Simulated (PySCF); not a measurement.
# SrF radical: EPR parameters, part 2 of 2

PySCF 2.14.0. Atoms count from 0. The steps go on from the part before.

## 6. EPR parameters (SrF (-2) (doublet)): BHandHLYP/pcH-1 Sr:dyall-v2z (max_cycle 65; charge -2), spin–orbit

The job: settings as JSON, then the geometry in Å.

```
{"job": {"kind": "hepr", "xc": "BHandHLYP", "basis": {"default": "pcH-1", "Sr": "dyall-v2z"}, "rel": "so", "scf": {"max_cycle": 65}}, "charge": -2, "multiplicity": 2}
F      1.052903    -0.047414     0.008824
Sr    -1.035232     0.018606    -0.020949
```

Level: BHandHLYP/pcH-1 Sr:dyall-v2z EPR parameters from three collinear SCF solutions, X2C with spin-orbit coupling, screened-nuclear two-electron part, Gaussian nuclei, gas phase.

Log:

```text
spin-free SCF
final grid: 25648 points
cycle   1  E = -3278.9802285455  dE = -2.236e-02  |g| = 5.640e-01  |ddm| = 9.723e-01
cycle   2  E = -3278.8502459237  dE =  1.300e-01  |g| = 9.450e-01  |ddm| = 3.200e+00
cycle   3  E = -3279.1464717691  dE = -2.962e-01  |g| = 5.127e-02  |ddm| = 8.116e-01
cycle   4  E = -3279.1482610658  dE = -1.789e-03  |g| = 2.682e-02  |ddm| = 2.532e-01
cycle   5  E = -3279.1484825574  dE = -2.215e-04  |g| = 6.815e-03  |ddm| = 1.197e-01
cycle   6  E = -3279.1485162437  dE = -3.369e-05  |g| = 1.311e-03  |ddm| = 6.540e-02
cycle   7  E = -3279.1485251788  dE = -8.935e-06  |g| = 4.481e-04  |ddm| = 4.546e-02
cycle   8  E = -3279.1485267273  dE = -1.549e-06  |g| = 1.383e-04  |ddm| = 2.360e-02
cycle   9  E = -3279.1485269155  dE = -1.881e-07  |g| = 5.097e-05  |ddm| = 8.483e-03
cycle  10  E = -3279.1485269399  dE = -2.441e-08  |g| = 2.461e-05  |ddm| = 2.226e-03
cycle  11  E = -3279.1485269467  dE = -6.784e-09  |g| = 1.038e-05  |ddm| = 1.061e-03
converged SCF energy = -3279.1485269467
two-component SCF, magnetisation along principal axis 1
cycle   1  E = -3279.0341666748  dE = -3.279e+03  |FDS-SDF| = 3.260e+01
cycle   2  E = -3279.2833294804  dE = -2.492e-01  |FDS-SDF| = 2.487e-01
cycle   3  E = -3279.2837402516  dE = -4.108e-04  |FDS-SDF| = 1.098e-02
cycle   4  E = -3279.2837479561  dE = -7.704e-06  |FDS-SDF| = 1.387e-03
cycle   5  E = -3279.2837488836  dE = -9.274e-07  |FDS-SDF| = 7.377e-04
cycle   6  E = -3279.2837492919  dE = -4.084e-07  |FDS-SDF| = 2.187e-04
cycle   7  E = -3279.2837498377  dE = -5.458e-07  |FDS-SDF| = 1.741e-04
cycle   8  E = -3279.2837502508  dE = -4.131e-07  |FDS-SDF| = 1.470e-04
cycle   9  E = -3279.2837509069  dE = -6.561e-07  |FDS-SDF| = 8.807e-05
cycle  10  E = -3279.2837512458  dE = -3.389e-07  |FDS-SDF| = 4.981e-05
cycle  11  E = -3279.2837513306  dE = -8.479e-08  |FDS-SDF| = 2.911e-05
cycle  12  E = -3279.2837513548  dE = -2.420e-08  |FDS-SDF| = 1.443e-05
converged, E = -3279.2837513548
two-component SCF, magnetisation along principal axis 2
cycle   1  E = -3279.0341666747  dE = -3.279e+03  |FDS-SDF| = 3.260e+01
cycle   2  E = -3279.2833295224  dE = -2.492e-01  |FDS-SDF| = 2.487e-01
cycle   3  E = -3279.2837403719  dE = -4.108e-04  |FDS-SDF| = 1.098e-02
cycle   4  E = -3279.2837481938  dE = -7.822e-06  |FDS-SDF| = 1.391e-03
cycle   5  E = -3279.2837492729  dE = -1.079e-06  |FDS-SDF| = 7.473e-04
cycle   6  E = -3279.2837498104  dE = -5.374e-07  |FDS-SDF| = 2.512e-04
cycle   7  E = -3279.2837506052  dE = -7.948e-07  |FDS-SDF| = 2.171e-04
cycle   8  E = -3279.2837512882  dE = -6.830e-07  |FDS-SDF| = 1.975e-04
cycle   9  E = -3279.2837527887  dE = -1.501e-06  |FDS-SDF| = 1.541e-04
cycle  10  E = -3279.2837545310  dE = -1.742e-06  |FDS-SDF| = 1.040e-04
cycle  11  E = -3279.2837553622  dE = -8.312e-07  |FDS-SDF| = 5.776e-05
cycle  12  E = -3279.2837555460  dE = -1.838e-07  |FDS-SDF| = 2.740e-05
cycle  13  E = -3279.2837555667  dE = -2.075e-08  |FDS-SDF| = 1.459e-05
converged, E = -3279.2837555667
two-component SCF, magnetisation along principal axis 3
cycle   1  E = -3279.0341666747  dE = -3.279e+03  |FDS-SDF| = 3.260e+01
cycle   2  E = -3279.2833295221  dE = -2.492e-01  |FDS-SDF| = 2.487e-01
cycle   3  E = -3279.2837403785  dE = -4.109e-04  |FDS-SDF| = 1.098e-02
cycle   4  E = -3279.2837482104  dE = -7.832e-06  |FDS-SDF| = 1.392e-03
cycle   5  E = -3279.2837492989  dE = -1.088e-06  |FDS-SDF| = 7.479e-04
cycle   6  E = -3279.2837498420  dE = -5.431e-07  |FDS-SDF| = 2.528e-04
cycle   7  E = -3279.2837506466  dE = -8.046e-07  |FDS-SDF| = 2.182e-04
cycle   8  E = -3279.2837513419  dE = -6.952e-07  |FDS-SDF| = 1.982e-04
cycle   9  E = -3279.2837528559  dE = -1.514e-06  |FDS-SDF| = 1.537e-04
cycle  10  E = -3279.2837545416  dE = -1.686e-06  |FDS-SDF| = 1.057e-04
cycle  11  E = -3279.2837553734  dE = -8.318e-07  |FDS-SDF| = 6.168e-05
cycle  12  E = -3279.2837555920  dE = -2.186e-07  |FDS-SDF| = 2.960e-05
cycle  13  E = -3279.2837556192  dE = -2.720e-08  |FDS-SDF| = 1.486e-05
converged, E = -3279.2837556192

g tensor 1.90637 1.97430 1.99533   isotropic 1.95867

Hyperfine (MHz)
atom isotope      a_iso        A1        A2        A3
  0    19F       15.66       1.07       6.93      38.99
  1   87Sr        9.57       1.97      12.65      14.08

Field gradients (au) and densities at the nuclei (bohr^-3)
atom        Vxx        Vyy        Vzz        centre      nuclear mean
  0 F     -0.0113    -0.0698     0.0811        451.213        451.194
  1 Sr     0.6800     1.2431    -1.9231      59208.384      58718.073
without picture change
  1 Sr                          -1.9920                    108358.808
```

Wall time 53 s (1 thread of Arm Neoverse N1, shared host).

The run ended normally, but its values are not to be used for the molecule: the charge was changed to -2, at the geometry of the original.

## 7. EPR parameters: BP86/ANO-DK3 (basis ANO-DK3; scale 0.96), spin–orbit

The job: settings as JSON, then the geometry in Å.

```
{"job": {"kind": "hepr", "xc": "BP86", "basis": "ANO-DK3", "rel": "so"}, "charge": 0, "multiplicity": 2}
F      1.010787    -0.045517     0.008471
Sr    -0.993823     0.017862    -0.020111
```

With the program's defaults for keys left out, this is: BP86/ANO-DK3.

Log:

```text
ValueError: zero-size array to reduction operation minimum which has no identity
```

Wall time 2.4 s (1 thread of Arm Neoverse N1, shared host).

Why it failed: The driver itself broke with the error shown; the message names no setting of the input.

## 8. EPR parameters: CAM-B3LYP/pcH-1 Sr:dyall-v2z (grid level 3; CAM-B3LYP; guess sap), spin–orbit

The job: settings as JSON, then the geometry in Å.

```
{"job": {"kind": "hepr", "xc": "CAM-B3LYP", "basis": {"default": "pcH-1", "Sr": "dyall-v2z"}, "rel": "so", "grid": 3, "scf": {"guess": "sap"}}, "charge": 0, "multiplicity": 2}
F      1.052903    -0.047414     0.008824
Sr    -1.035232     0.018606    -0.020949
```

With the program's defaults for keys left out, this is: CAM-B3LYP/pcH-1 Sr:dyall-v2z EPR parameters from three collinear SCF solutions, X2C with spin-orbit coupling, screened-nuclear two-electron part, Gaussian nuclei, gas phase.

Log:

```text
spin-free SCF
final grid: 36176 points
cycle   1  E = -3278.7041031380  dE = -1.146e+01  |g| = 3.197e+00  |ddm| = 1.749e+00
cycle   2  E = -3278.5653481564  dE =  1.388e-01  |g| = 2.352e+00  |ddm| = 1.590e+00
cycle   3  E = -3279.3745345457  dE = -8.092e-01  |g| = 6.040e-01  |ddm| = 9.821e-01
cycle   4  E = -3279.4520197470  dE = -7.749e-02  |g| = 2.337e-01  |ddm| = 3.011e-01
cycle   5  E = -3279.4650520929  dE = -1.303e-02  |g| = 1.897e-02  |ddm| = 9.921e-02
cycle   6  E = -3279.4651584671  dE = -1.064e-04  |g| = 2.618e-03  |ddm| = 2.166e-02
cycle   7  E = -3279.4651736564  dE = -1.519e-05  |g| = 1.196e-03  |ddm| = 9.154e-03
cycle   8  E = -3279.4651771499  dE = -3.494e-06  |g| = 5.054e-04  |ddm| = 4.298e-03
cycle   9  E = -3279.4651782224  dE = -1.072e-06  |g| = 1.696e-04  |ddm| = 3.173e-03
cycle  10  E = -3279.4651783656  dE = -1.432e-07  |g| = 6.062e-05  |ddm| = 1.331e-03
cycle  11  E = -3279.4651783774  dE = -1.189e-08  |g| = 1.598e-05  |ddm| = 4.330e-04
cycle  12  E = -3279.4651783778  dE = -3.624e-10  |g| = 2.142e-06  |ddm| = 6.988e-05
converged SCF energy = -3279.4651783778
two-component SCF, magnetisation along principal axis 1
cycle   1  E = -3279.3506151793  dE = -3.279e+03  |FDS-SDF| = 3.265e+01
cycle   2  E = -3279.6007313845  dE = -2.501e-01  |FDS-SDF| = 1.074e-01
cycle   3  E = -3279.6008658400  dE = -1.345e-04  |FDS-SDF| = 4.192e-03
cycle   4  E = -3279.6008688620  dE = -3.022e-06  |FDS-SDF| = 1.794e-03
cycle   5  E = -3279.6008691838  dE = -3.218e-07  |FDS-SDF| = 5.176e-04
cycle   6  E = -3279.6008693398  dE = -1.560e-07  |FDS-SDF| = 1.606e-04
cycle   7  E = -3279.6008693839  dE = -4.408e-08  |FDS-SDF| = 1.212e-04
cycle   8  E = -3279.6008694157  dE = -3.185e-08  |FDS-SDF| = 4.072e-05
cycle   9  E = -3279.6008694243  dE = -8.537e-09  |FDS-SDF| = 1.039e-05
converged, E = -3279.6008694243
two-component SCF, magnetisation along principal axis 2
cycle   1  E = -3279.3506151793  dE = -3.279e+03  |FDS-SDF| = 3.265e+01
cycle   2  E = -3279.6007314188  dE = -2.501e-01  |FDS-SDF| = 1.074e-01
cycle   3  E = -3279.6008658082  dE = -1.344e-04  |FDS-SDF| = 4.191e-03
cycle   4  E = -3279.6008687895  dE = -2.981e-06  |FDS-SDF| = 1.793e-03
cycle   5  E = -3279.6008690963  dE = -3.068e-07  |FDS-SDF| = 5.146e-04
cycle   6  E = -3279.6008692396  dE = -1.433e-07  |FDS-SDF| = 1.567e-04
cycle   7  E = -3279.6008692784  dE = -3.886e-08  |FDS-SDF| = 1.167e-04
cycle   8  E = -3279.6008693063  dE = -2.785e-08  |FDS-SDF| = 3.886e-05
converged, E = -3279.6008693063
two-component SCF, magnetisation along principal axis 3
cycle   1  E = -3279.3506151794  dE = -3.279e+03  |FDS-SDF| = 3.265e+01
cycle   2  E = -3279.6007314188  dE = -2.501e-01  |FDS-SDF| = 1.074e-01
cycle   3  E = -3279.6008658082  dE = -1.344e-04  |FDS-SDF| = 4.191e-03
cycle   4  E = -3279.6008687895  dE = -2.981e-06  |FDS-SDF| = 1.793e-03
cycle   5  E = -3279.6008690962  dE = -3.068e-07  |FDS-SDF| = 5.146e-04
cycle   6  E = -3279.6008692396  dE = -1.433e-07  |FDS-SDF| = 1.567e-04
cycle   7  E = -3279.6008692784  dE = -3.883e-08  |FDS-SDF| = 1.167e-04
cycle   8  E = -3279.6008693063  dE = -2.792e-08  |FDS-SDF| = 3.886e-05
converged, E = -3279.6008693063

g tensor 1.99683 1.99683 2.00232   isotropic 1.99866

Hyperfine (MHz)
atom isotope      a_iso        A1        A2        A3
  0    19F      118.16     110.11     110.12     134.25
  1   87Sr     -608.31    -621.03    -601.95    -601.95

Field gradients (au) and densities at the nuclei (bohr^-3)
atom        Vxx        Vyy        Vzz        centre      nuclear mean
  0 F      0.0509     0.0510    -0.1019        451.895        451.875
  1 Sr     1.0290     1.0290    -2.0579      59306.952      58811.908
without picture change
  1 Sr                          -2.1298                    108552.763
```

Run time: 49 s. Hardware: 1 thread of Arm Neoverse N1, shared host.

From this job:

| quantity | value |
| --- | --- |
| g(iso) | 1.9987 |

Mulliken spin populations:

| atom | value (e) |
| --- | --- |
| F0 | 0.00 |
| Sr1 | 1.00 |

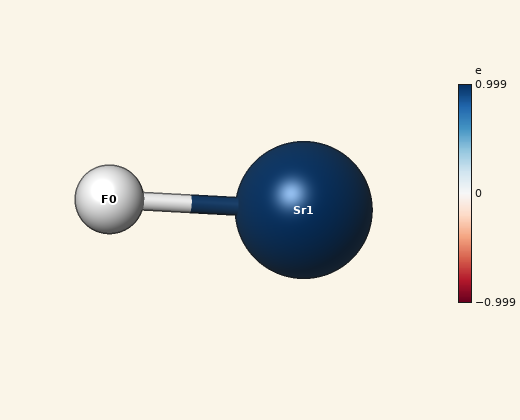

Mulliken spin populations, as colours on the atoms.

## 9. What came out

The summary covers parts 1 to 2.

```
                                                                                      quantity                               value
                                                                                   point group                               Cinfv
                                                          rotational constants (main isotopes)                      7.41, 7.41 GHz
g(iso) (step 8, CAM-B3LYP/pcH-1 Sr:dyall-v2z (grid level 3; CAM-B3LYP; guess sap), spin–orbit)                              1.9987
a(iso) (step 8, CAM-B3LYP/pcH-1 Sr:dyall-v2z (grid level 3; CAM-B3LYP; guess sap), spin–orbit)   87Sr Sr1 -608.3, 19F F0 118.2 MHz
                                                                                          runs  1 failed, 3 ended on unsound input
```

What this shows: Relaxing lowered the energy by 0.147 eV in 4 steps; the close pair that moved most is F0–Sr1, from 1.966 to 2.089 Å.

Measured a(iso) of 19F: 107 MHz (gas; Aldegunde, Hutson, Hyperfine structure of 2Sigma molecules containing alkaline-earth atoms, arXiv:1711.09467); step 8, CAM-B3LYP/pcH-1 Sr:dyall-v2z (grid level 3; CAM-B3LYP; guess sap), spin–orbit gives 118 MHz.
